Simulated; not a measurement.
## Single-point calculation, with input and output: C5H8

- system: C5H8, SMILES C1CC2CC12
- method: RHF-MP2, frozen core/def2-QZVPP

The geometry comes from this level: PBE0-D4/def2-TZVP.

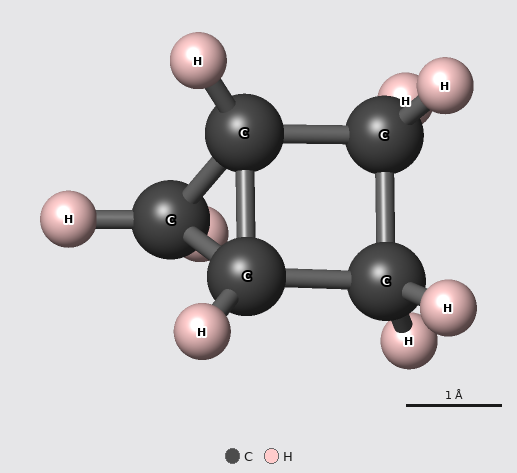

Figure 1. The input geometry (ball-and-stick view, seen at a tilt).

Input file:
```yaml
crystal:
  periodic: [false, false, false]
  atoms:
    - {symbol: C, position_ang: [-0.795727, 0.701419, -0.647529]}
    - {symbol: C, position_ang: [-0.913301, -0.799562, -0.266536]}
    - {symbol: C, position_ang: [0.189023, -0.607704, 0.766058]}
    - {symbol: C, position_ang: [1.419806, -0.085024, 0.103192]}
    - {symbol: C, position_ang: [0.304243, 0.863194, 0.392699]}
    - {symbol: H, position_ang: [-0.512961, 0.933588, -1.678220]}
    - {symbol: H, position_ang: [-1.702736, 1.254745, -0.402253]}
    - {symbol: H, position_ang: [-1.881776, -1.030905, 0.177911]}
    - {symbol: H, position_ang: [-0.706035, -1.531254, -1.052572]}
    - {symbol: H, position_ang: [0.224016, -1.064703, 1.746925]}
    - {symbol: H, position_ang: [2.288718, 0.009544, 0.743905]}
    - {symbol: H, position_ang: [1.644585, -0.363282, -0.923674]}
    - {symbol: H, position_ang: [0.442147, 1.719952, 1.040096]}
basis:
  gaussian: {orbitals: "def2-QZVPP.json"}
correlation: {method: mp2}
```

Launch command:
```bash
dft run in.yaml --threads 4 --pin off --events-out ev --progress --plain --max-ram 10444MiB
```

The program's output:
```
Functional definition: HF
  name "HF"
  cite "Fock, Z. Phys. 61, 126 (1930) doi:10.1007/BF01340294"
  parent pbe
  exchange = exact_x
  correlation = 0
3109 factors; integrals over basis functions are off by at most 9.8e-4 eV
mean field evaluation 1: about -5274.1742 eV, gradient 4.3e1 eV
mean field evaluation 2: about -5274.3166 eV, gradient 4.3e1 eV
mean field evaluation 4: about -5279.0820 eV, gradient 4.7e0 eV
mean field evaluation 8: about -5279.1520 eV, gradient 2.2e-1 eV
mean field -5279.15217265 eV, -194.0052640070 hartree, gradient 4.7e-6 eV, S^2 0.000000; 0 other end points of the search recorded, 0 dependent functions left out
5 core orbitals not correlated: weight in the atoms' cores, before any rotation towards them, 1.000 or more for the frozen orbitals, at most 0.000 for the correlated occupied ones
reference -5279.15217265 eV, -194.0052640070 hartree; 14, 14 occupied and 506, 506 virtual orbitals, 3109 factors
second order -24.28191960 eV of doubles, -0.00000000 eV of singles
Total energy: -5303.43409225 eV, -194.8976080933 hartree
```

Summary:

| quantity | value |
| --- | --- |
| outcome | converged |
| total energy | −5303.4341 eV |
| mean-field energy | −5279.1522 eV |
| SCF solution under orbital rotations | stable |
| hardware | 4 threads of Arm Neoverse V1, 23 GiB of memory available, shared host |
| wall time | 39 s (CPU time 2.2 min) |
| peak memory | 4.2 GiB |
